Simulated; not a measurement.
# Magnons of NiHO₂

NiHO₂, monoclinic, space group Cm (No. 8), with a = 5.352 Å, b = 2.853 Å, c = 4.549 Å and β = 104.5°. Magnons computed with PBEsol with a Hubbard term (U − J = 7.8 eV on Ni, a chosen value on which the result depends), from exchange couplings between the atomic moments.

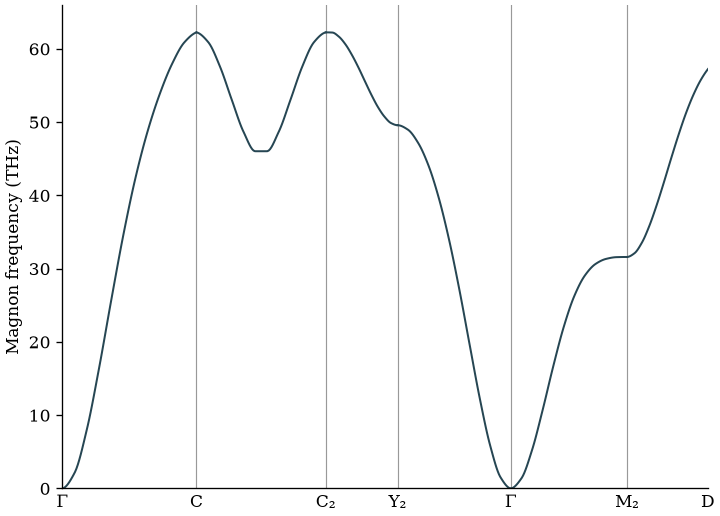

The order computed is ferromagnetic, with moments of 1.33 μB on Ni. It is the lowest of the few orders that were tried for this material, which needn't be the order found in nature. The one branch reaches up to 62.26 THz, at C and C₂. From Γ towards C the energy starts as the square of the wavevector, as it should in a ferromagnet. The calculation is adiabatic: no gap from magnetic anisotropy, and no damping, which in a metal can wash out the upper branches.

The structure is taken as given: this run doesn't tell whether it is the form that the compound takes at room conditions.

Run time: 16 min on 2 threads of Arm Neoverse V1, shared host (SCF, exchange couplings and bands, from a saved state, PBEsol+U, spin-polarised, NiHO2, 4 atoms, k-mesh 12×12×6, cutoff 420 eV). The earlier runs whose files it reads are not counted.
